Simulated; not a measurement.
## EuCu₂Sn₂: geometry relaxation (part 1 of 3)

The run: geometry relaxation of EuCu₂Sn₂ (C2/m, 5 atoms in the cell). Method and program: DFT PBE, scalar-relativistic, plane waves, PAW, spin-polarised.

The structure derives from a Materials Project entry. Figures and captions count atoms from 1; the log counts them from 0 in places.

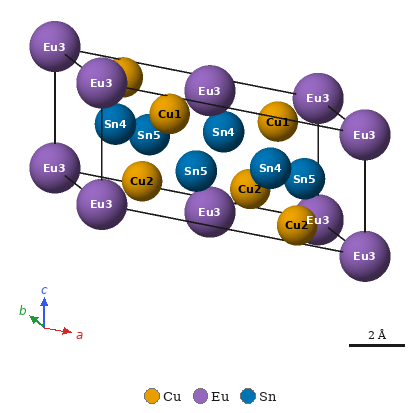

*The starting structure (spheres-only view of the cell 2 times as large as that of the calculation, set on its symmetry axes, seen slightly off an axis; atoms are numbered from 1 in the order of the input). An atom can appear more than once, as a periodic image.*

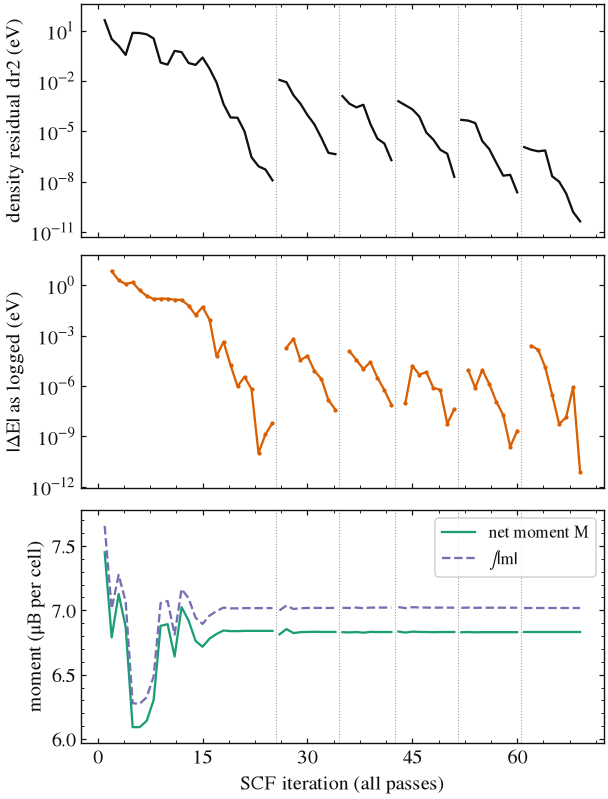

*Convergence of the self-consistent field: density residual dr2, size of the energy change and magnetic moment against the SCF iteration. The dotted lines part the SCF passes of the relaxation: geometry steps, rejected trials and re-solves on a re-selected basis.*

The 6 passes take 8 to 25 iterations each, 69 in all. The net moment goes from 7.5 to 6.8 μB per cell.

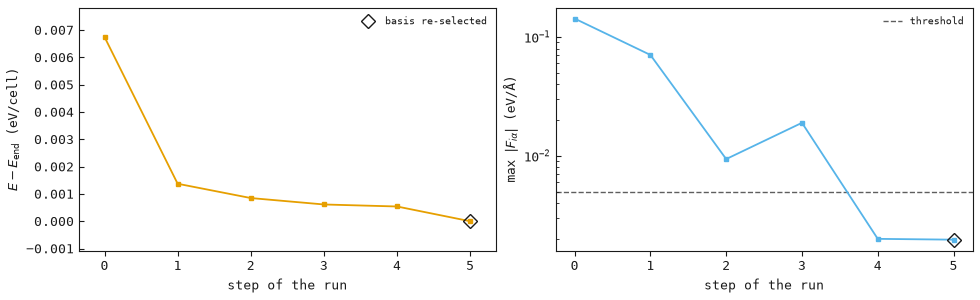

*Progress of the relaxation, step by step (the first geometry is step 0 here and step 1 in the log).*

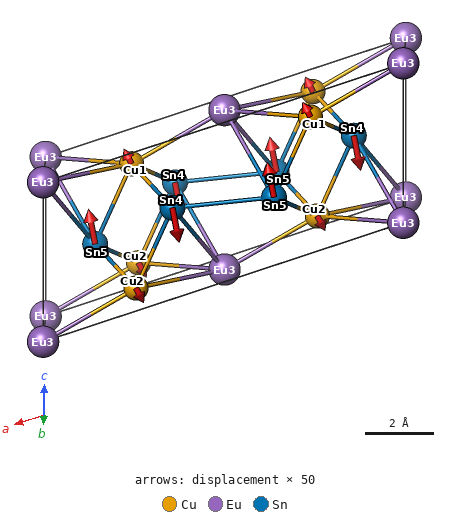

*The starting structure with the displacements (without the part carried along by the change of the cell) as red arrows, magnified 50 times (ball-and-stick view of the cell 2 times as large as that of the calculation, set on its symmetry axes, seen at an oblique angle).*

The largest moves relative to the cell, 0.022 Å, are those of Sn4 and Sn5. Largest moves by element: Sn 0.022 Å, Cu 0.010 Å. Eu stays in place. The volume changes by +1.0 %, with a 11.211 → 11.236 Å (+0.2 %), b 4.305 → 4.316 Å (+0.3 %), c 4.772 → 4.812 Å (+0.8 %), β 108.7° → 109.1°. Among the contacts that change: Cu1–Sn5 2.600 → 2.622 Å, Cu1–Sn4 2.655 → 2.674 Å, Cu1–Eu3 3.179 → 3.192 Å, Eu3–Sn4 3.437 → 3.431 Å. The space group stays C2/m (No. 12). The energy falls by 6.2 meV per cell of the calculation in 4 geometry steps. The largest force component goes from 0.14 to 0.002 eV/Å. Pressure: 0.84 GPa at the start and −0.01 GPa at the end. A last SCF at the same geometry on a re-selected plane-wave basis shifts the energy by −0.5 meV per cell of the calculation. (Atoms are counted from 1 in the order of the input.)

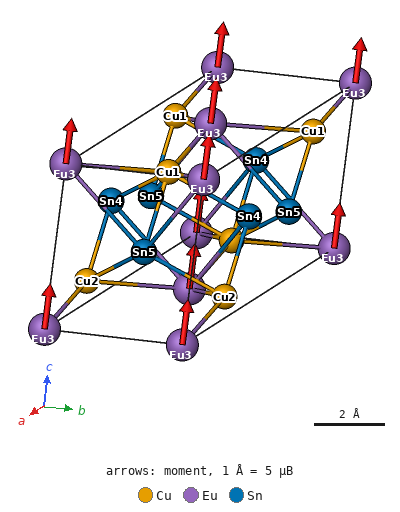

*Magnetic moments of the sites as red arrows (ball-and-stick view of the cell 2 times as large as that of the calculation, set on its symmetry axes, seen slightly off an axis; atoms are numbered from 1 in the order of the input); small moments hardly show. The run is collinear, so the axis drawn is arbitrary.*

Site moments: Eu3 (6.74 μB). They are counted near the atoms and needn't add up to the moment of the cell.

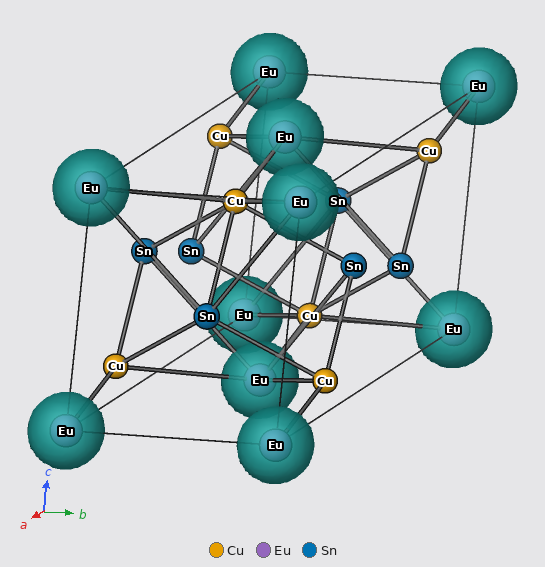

*Isosurface of the magnetisation density (up minus down) at +0.6 e/Å³ (teal), seen slightly off an axis. Sticks mark near contacts. The outline is the cell set on symmetry axes.*

The cell of the calculation (5 atoms) carries 6.8 μB net. In a PAW calculation such maps are meaningful between the atoms, not at the nuclei.

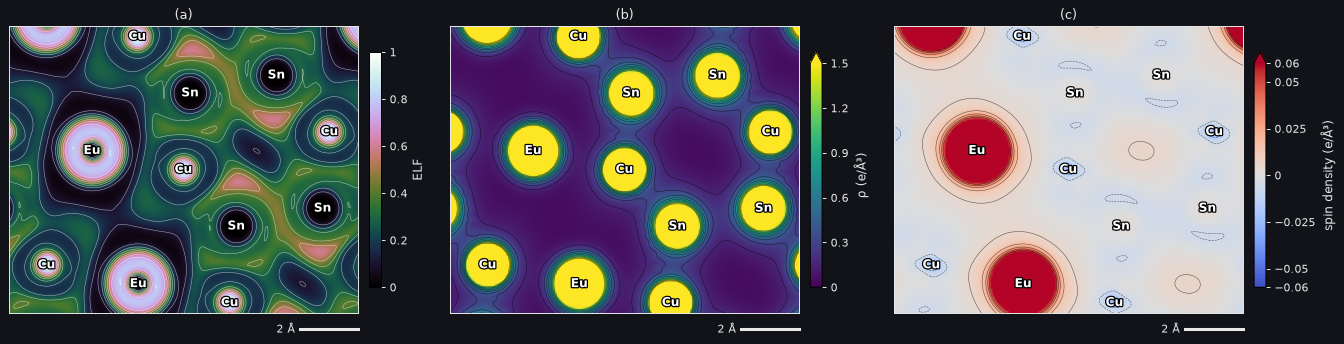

*(a) ELF; (b) valence pseudo-density; (c) spin density on the (010) plane of the conventional cell.*

The section cuts through Cu, Eu and Sn sites. Cu–Sn (2.62 Å): the density is about 0.33 e/Å³ at the midpoint; the ELF is about 0.35 at the midpoint; no shared electron pair. Eu–Cu (3.19 Å): ρ at the midpoint is about 0.12 e/Å³; the ELF is about 0.10 at the midpoint (no shared electron pair). Cu–Sn (2.65 Å): ρ is about 0.32 e/Å³ halfway; the ELF is about 0.40 at the midpoint (no localised pair between them). Away from the nuclei the density in this plane falls to 0.04 e/Å³ at its lowest. The strong features right at Cu and Eu lie inside the PAW spheres (semicore, d or f shells) and say nothing about bonding. The cell of the calculation (5 atoms) carries 6.8 μB net.

These pictures come from the run below.

The input:
```yaml
crystal:
  lattice:
    - [5.60531823, -2.15228837, 0.0]
    - [5.60531823, 2.15228837, 0.0]
    - [-1.52965039, 0.0, 4.52062326]
  atoms:
    - { symbol: Cu, position: [0.25785662, 0.25785662, 0.85591815] }
    - { symbol: Cu, position: [0.74214338, 0.74214338, 0.14408185] }
    - { symbol: Eu, position: [0.0, 0.0, 0.0], spin: 7.41 }
    - { symbol: Sn, position: [0.64098074, 0.64098074, 0.57185733] }
    - { symbol: Sn, position: [0.35901926, 0.35901926, 0.42814267] }
basis:
  ecutwfc: 420
kpoints:
  mp_grid: { grid: [8, 8, 8] }
hamiltonian:
  xc: pbe
scf:
  occupations: { method: gaussian, width: 0.05 }
  lower_state_search: "off"
output:
  forces: true
  stress: true
  eigenvalues: true
  populations: true
  hubbard: { sites: [{ species: Eu, l: f }] }
  write_density: true
  write_potential: true
  elf: true
  volumetric_format: npy
magnetization:
  spin_polarized: true
relax:
  adjacent_minimum: "off"
  f_tol: 0.005
  max_steps: 80
  cell: { stress_tol: 0.05 }
```

Launched with:
```bash
dft run input.yaml --threads 8 --pin off --max-ram 14336MiB --backend cpu --events-out ev --progress --plain --runs-dir out
```

The program's output:
```
Eu: projections on atomic orbitals take those of the free atom [Kr 4d10] 4f7 5s2 5p6 5d0 6s2, of charge +0.00 (hamiltonian.pseudopotentials.projection_atoms); the dataset's partial waves leave at most 1.0e-3 of an orbital's norm unspanned inside its sphere
Engine: dft, aarch64-unknown-linux-gnu
Pseudopotentials: kind: paw
Pseudopotential: Cu, paw, valence charge 19, recommended cutoff 420 eV (normal), Cu.paw
Pseudopotential: Eu, paw, valence charge 17, recommended cutoff 420 eV (normal), Eu.paw
Pseudopotential: Sn, paw, valence charge 14, recommended cutoff 420 eV (normal), Sn.paw
Functional definition: PBE
  parameter kappa = 0.804
  parameter beta = 0.06672455060314922
  exchange = pbe_x(kappa = kappa, mu = beta*pi^2/3)
  correlation = pbe_c(beta = beta)
Crystal: 5 atoms, lattice volume = 109.076 Å³
Basis set: ecut = 420 eV, 2111 PW (Γ), exchange–correlation on 90×90×64 points (8 copies of the dense FFT grid, shifted against one another)
Bands: 55, of which v1, the nominal top of the filled ones, is band 42 counted from 1 (41 counted from 0)
Symmetry: 4 space group operations
Space group: C2/m (ITA 12), of the structure as read, at distance tolerance 4.8e-5 Å
Magnetic group: BNS 12.58 (UNI 65), of the structure as read, at distance tolerance 4.8e-5 Å
k-points: 150 of 512
Non-local potential: Cu, projectors of the file, l = 0: 3, l = 1: 2, l = 2: 3, l = 3: 1
Non-local potential: Eu, projectors of the file, l = 0: 3, l = 1: 2, l = 2: 2, l = 3: 3
Non-local potential: Sn, projectors of the file, l = 0: 2, l = 1: 2, l = 2: 2, l = 3: 2
PAW form: soft (Blöchl's): semilocal exchange-correlation on the pseudo side does not see the compensation charge
PAW one-centre angular grid: Cu, 590 points (default); XC on 64 Gauss nodes
PAW one-centre angular grid: Eu, 590 points (default); XC on 64 Gauss nodes
PAW one-centre angular grid: Sn, 590 points (default); XC on 64 Gauss nodes
Initial density: superposition of atomic densities (chi_scale 0.1, normalization cell)
Starting moments: Σ|m| = 7.41 μB on 1 of 5 sites
Initial wavefunctions: pseudopotential atomic-orbital guess
Functional: x = pbe(κ = 0.804, μ = 0.2195149727645171), c = pbe(β = 0.06672455060314922)
SCF iter   1: F=—  HF=-34068.592868 eV  |F-HF|=—  |Δ(HF+E_count)|=         —  Δρ=2.18e-1 (↑2.18e-1 ↓1.69e-1)  dr2=4.33e1  dr2_m=2.58e1  M=7.451 μB ∫|m|=7.655 μB  β_m=1.00  ethr=3.10e-3  ⟨swp⟩=6.5  Hψ=62671  notcnv=0  defer=7
preconditioner: auto → Kerker (q_TF=auto, 2.607 Å⁻¹)  [metal: Δε(μ)=0.003 eV  Ē_g=12.685 eV  σ=0.050 eV  W_gap=0.03  n_scr=32 (ndim 8)  ℏωp=28.7 eV  f_vac=0.000  D(μ)=4.11/eV (n_scr^D=32)]
spin=Collinear: Kerker preconditioning applied to the charge; magnetization (m = ρ↑ − ρ↓) channel mixes plain (no charge-response kernel on spin).
SCF iter   2: F=—  HF=-34061.578120 eV  |F-HF|=—  |Δ(HF+E_count)|=    7.01e0  Δρ=4.21e-2 (↑3.92e-2 ↓4.21e-2)  dr2=3.23e0  dr2_m=2.13e-1  M=6.789 μB ∫|m|=7.012 μB  β_m=0.30  ethr=3.10e-3  ⟨swp⟩=3.8  Hψ=45927  notcnv=0  defer=1128
SCF iter   3: F=—  HF=-34063.567708 eV  |F-HF|=—  |Δ(HF+E_count)|=    1.99e0  Δρ=3.79e-2 (↑3.79e-2 ↓1.58e-2)  dr2=1.27e0  dr2_m=5.54e-1  M=7.127 μB ∫|m|=7.275 μB  β_m=1.00  ethr=3.10e-3  ⟨swp⟩=2.3  Hψ=34060  notcnv=0  defer=1179
SCF iter   4: F=—  HF=-34064.781765 eV  |F-HF|=—  |Δ(HF+E_count)|=    1.21e0  Δρ=1.03e-2 (↑1.03e-2 ↓9.70e-3)  dr2=3.68e-1  dr2_m=4.27e-3  M=6.872 μB ∫|m|=7.068 μB  β_m=0.30  ethr=1.53e-3  ⟨swp⟩=2.6  Hψ=24307  notcnv=0  defer=1084
SCF iter   5: F=—  HF=-34066.270521 eV  |F-HF|=—  |Δ(HF+E_count)|=    1.49e0  Δρ=7.94e-2 (↑7.94e-2 ↓5.69e-3)  dr2=7.60e0  dr2_m=1.52e0  M=6.092 μB ∫|m|=6.278 μB  β_m=0.30  ethr=4.43e-4  ⟨swp⟩=3.6  Hψ=35360  notcnv=0  defer=1146
SCF iter   6: F=—  HF=-34066.779720 eV  |F-HF|=—  |Δ(HF+E_count)|=   5.09e-1  Δρ=6.78e-2 (↑6.78e-2 ↓1.28e-2)  dr2=7.37e0  dr2_m=7.86e-1  M=6.092 μB ∫|m|=6.273 μB  β_m=0.30  ethr=4.43e-4  ⟨swp⟩=2.2  Hψ=25020  notcnv=0  defer=1117
SCF iter   7: F=—  HF=-34067.017359 eV  |F-HF|=—  |Δ(HF+E_count)|=   2.38e-1  Δρ=5.49e-2 (↑5.49e-2 ↓1.93e-2)  dr2=6.23e0  dr2_m=3.33e-1  M=6.140 μB ∫|m|=6.324 μB  β_m=1.00  ethr=4.43e-4  ⟨swp⟩=2.5  Hψ=22990  notcnv=0  defer=1117
SCF iter   8: F=—  HF=-34067.170530 eV  |F-HF|=—  |Δ(HF+E_count)|=   1.53e-1  Δρ=3.45e-2 (↑2.09e-2 ↓3.45e-2)  dr2=3.52e0  dr2_m=4.89e-2  M=6.302 μB ∫|m|=6.486 μB  β_m=1.00  ethr=4.43e-4  ⟨swp⟩=2.6  Hψ=29699  notcnv=0  defer=1117
SCF iter   9: F=—  HF=-34067.009993 eV  |F-HF|=—  |Δ(HF+E_count)|=   1.61e-1  Δρ=3.26e-2 (↑3.26e-2 ↓2.54e-2)  dr2=1.27e-1  dr2_m=8.15e-1  M=6.879 μB ∫|m|=7.056 μB  β_m=1.00  ethr=4.43e-4  ⟨swp⟩=3.4  Hψ=29833  notcnv=0  defer=1057
SCF iter  10: F=—  HF=-34066.850522 eV  |F-HF|=—  |Δ(HF+E_count)|=   1.59e-1  Δρ=8.79e-3 (↑8.79e-3 ↓3.68e-3)  dr2=9.67e-2  dr2_m=1.93e-2  M=6.892 μB ∫|m|=7.072 μB  β_m=1.00  ethr=1.53e-4  ⟨swp⟩=2.2  Hψ=30695  notcnv=0  defer=1072
SCF iter  11: F=—  HF=-34066.989900 eV  |F-HF|=—  |Δ(HF+E_count)|=   1.39e-1  Δρ=2.29e-2 (↑2.29e-2 ↓3.09e-3)  dr2=6.35e-1  dr2_m=1.30e-1  M=6.641 μB ∫|m|=6.811 μB  β_m=0.30  ethr=1.17e-4  ⟨swp⟩=3.4  Hψ=30905  notcnv=0  defer=1083
Mixer restart at iter 11: flushing history
spin-set hold released at iteration 11 (site moments contracting): the magnetisation degrees of freedom join the quasi-Newton model from the next iteration; the mixer history was flushed
SCF iter  12: F=—  HF=-34067.125174 eV  |F-HF|=—  |Δ(HF+E_count)|=   1.35e-1  Δρ=2.24e-2 (↑2.24e-2 ↓2.32e-3)  dr2=5.38e-1  dr2_m=1.24e-1  M=7.024 μB ∫|m|=7.165 μB  β_m=0.20  ethr=1.17e-4  ⟨swp⟩=3.5  Hψ=33304  notcnv=0  defer=1071
SCF iter  13: F=—  HF=-34067.063009 eV  |F-HF|=—  |Δ(HF+E_count)|=   6.22e-2  Δρ=1.04e-2 (↑1.04e-2 ↓8.82e-4)  dr2=1.20e-1  dr2_m=2.59e-2  M=6.921 μB ∫|m|=7.094 μB  β_m=0.20  ethr=1.17e-4  ⟨swp⟩=2.7  Hψ=28235  notcnv=0  defer=1088
SCF iter  14: F=—  HF=-34067.079973 eV  |F-HF|=—  |Δ(HF+E_count)|=   1.70e-2  Δρ=9.18e-3 (↑9.18e-3 ↓8.17e-4)  dr2=9.28e-2  dr2_m=2.28e-2  M=6.762 μB ∫|m|=6.942 μB  β_m=0.41  ethr=1.17e-4  ⟨swp⟩=2.8  Hψ=25911  notcnv=0  defer=1094
SCF iter  15: F=—  HF=-34067.131377 eV  |F-HF|=—  |Δ(HF+E_count)|=   5.14e-2  Δρ=1.47e-2 (↑1.47e-2 ↓1.96e-3)  dr2=2.54e-1  dr2_m=5.58e-2  M=6.717 μB ∫|m|=6.894 μB  β_m=0.34  ethr=1.12e-4  ⟨swp⟩=2.7  Hψ=29424  notcnv=0  defer=1116  recentre
SCF iter  16: F=—  HF=-34067.122392 eV  |F-HF|=—  |Δ(HF+E_count)|=   8.98e-3  Δρ=7.09e-3 (↑7.09e-3 ↓4.97e-4)  dr2=5.54e-2  dr2_m=1.36e-2  M=6.780 μB ∫|m|=6.959 μB  β_m=0.51  ethr=1.12e-4  ⟨swp⟩=2.3  Hψ=18621  notcnv=0  defer=1115
SCF iter  17: F=—  HF=-34067.122333 eV  |F-HF|=—  |Δ(HF+E_count)|=   5.86e-5  Δρ=2.65e-3 (↑2.65e-3 ↓2.09e-4)  dr2=8.24e-3  dr2_m=1.89e-3  M=6.816 μB ∫|m|=6.994 μB  β_m=0.66  ethr=6.67e-5  ⟨swp⟩=1.8  Hψ=16671  notcnv=0  defer=1116
SCF iter  18: F=—  HF=-34067.121896 eV  |F-HF|=—  |Δ(HF+E_count)|=   4.37e-4  Δρ=5.87e-4 (↑5.87e-4 ↓1.82e-4)  dr2=4.21e-4  dr2_m=7.42e-5  M=6.843 μB ∫|m|=7.021 μB  β_m=0.83  ethr=9.93e-6  ⟨swp⟩=1.9  Hψ=16925  notcnv=0  defer=1115
SCF iter  19: F=—  HF=-34067.121878 eV  |F-HF|=—  |Δ(HF+E_count)|=   1.79e-5  Δρ=2.01e-4 (↑2.01e-4 ↓4.31e-5)  dr2=6.77e-5  dr2_m=1.06e-5  M=6.838 μB ∫|m|=7.015 μB  β_m=0.80  ethr=5.07e-7  ⟨swp⟩=1.6  Hψ=17808  notcnv=0  defer=1115
SCF iter  20: F=—  HF=-34067.121879 eV  |F-HF|=—  |Δ(HF+E_count)|=   9.67e-7  Δρ=2.09e-4 (↑2.09e-4 ↓5.28e-5)  dr2=6.51e-5  dr2_m=1.04e-5  M=6.838 μB ∫|m|=7.015 μB  β_m=0.90  ethr=8.15e-8  ⟨swp⟩=1.1  Hψ=16155  notcnv=0  defer=1114
SCF iter  21: F=—  HF=-34067.121876 eV  |F-HF|=—  |Δ(HF+E_count)|=   3.55e-6  Δρ=8.52e-5 (↑8.52e-5 ↓1.08e-5)  dr2=9.99e-6  dr2_m=1.75e-6  M=6.840 μB ∫|m|=7.017 μB  β_m=0.82  ethr=7.85e-8  ⟨swp⟩=1.0  Hψ=15390  notcnv=0  defer=1114
SCF iter  22: F=—  HF=-34067.121875 eV  |F-HF|=—  |Δ(HF+E_count)|=   6.68e-7  Δρ=1.46e-5 (↑1.46e-5 ↓3.63e-6)  dr2=2.85e-7  dr2_m=4.48e-8  M=6.840 μB ∫|m|=7.017 μB  β_m=0.91  ethr=1.20e-8  ⟨swp⟩=1.2  Hψ=15612  notcnv=0  defer=1115
iter 23 did not close the SCF: its close was put off until two iterations running show no level that it waits for move by more than its bar (scf_convergence_deferred on its scf_iter line)
SCF iter  23: F=-34067.121875 eV  HF=-34067.121875 eV  |F-HF|=8.04e-8  |Δ(HF+E_count)|=  1.02e-10  Δρ=8.29e-6 (↑8.29e-6 ↓1.27e-6)  dr2=8.26e-8  dr2_m=1.52e-8  M=6.840 μB ∫|m|=7.017 μB  β_m=0.91  ethr=1.20e-10  ⟨swp⟩=15.6  Hψ=129267  notcnv=0
iter 24 did not close the SCF: its close was put off until two iterations running show no level that it waits for move by more than its bar (scf_convergence_deferred on its scf_iter line)
SCF iter  24: F=-34067.121875 eV  HF=-34067.121875 eV  |F-HF|=5.88e-8  |Δ(HF+E_count)|=   1.35e-9  Δρ=6.11e-6 (↑6.11e-6 ↓2.94e-6)  dr2=5.28e-8  dr2_m=7.25e-9  M=6.840 μB ∫|m|=7.017 μB  β_m=0.65  ethr=9.95e-11  ⟨swp⟩=7.2  Hψ=101503  notcnv=0
SCF iter  25: F=-34067.121875 eV  HF=-34067.121875 eV  |F-HF|=1.16e-8  |Δ(HF+E_count)|=   6.26e-9  Δρ=3.08e-6 (↑3.08e-6 ↓5.80e-7)  dr2=1.20e-8  dr2_m=2.20e-9  M=6.840 μB ∫|m|=7.017 μB  ethr=6.36e-11  ⟨swp⟩=7.0  Hψ=94559  notcnv=0
SCF 1 converged in 25 iterations: F = -34067.121875 eV  dr2 = 1.20e-8
  greatest PAW one-centre occupation: 1.000 electrons in one spin orbital (limit 2), on the Cu atom at site 1 (counted from 0), in its partial waves of l = 0
relax step   1: F+E_penalty+E_count = -34067.12187502 eV  Δ(F+E_penalty+E_count) = +0.000e0 eV  max|allowed force component| = 1.430e-1 eV/Å  Δτ_max = 0.0000 Å  P = +0.844 GPa  Ω = 109.076 Å³  (25 SCF iters, dr2 threshold 1.00e-7 eV, accepted)
Crystal: 5 atoms, lattice volume = 110.084 Å³
Basis set: ecut = 420 eV, 2131 PW (Γ), exchange–correlation on 90×90×64 points (8 copies of the dense FFT grid, shifted against one another)
Initial density: handed on by an earlier stage of this run
Starting moments: Σ|m| = 7.41 μB on 1 of 5 sites; this step starts from the density that it was given
Initial wavefunctions: those handed on with the density
iter 1 solved again at ethr=1.44e-5 eV; its pass at ethr=3.10e-3 eV (dr2=1.20e-2 eV) is discarded
```

Timing: the PBE cell relaxation behind this (5 atoms in its input) took 2.3 min of wall time on 8 threads of Arm Neoverse V1, with a peak memory of 1.5 GiB. The host was shared with other jobs. The program was a development build.
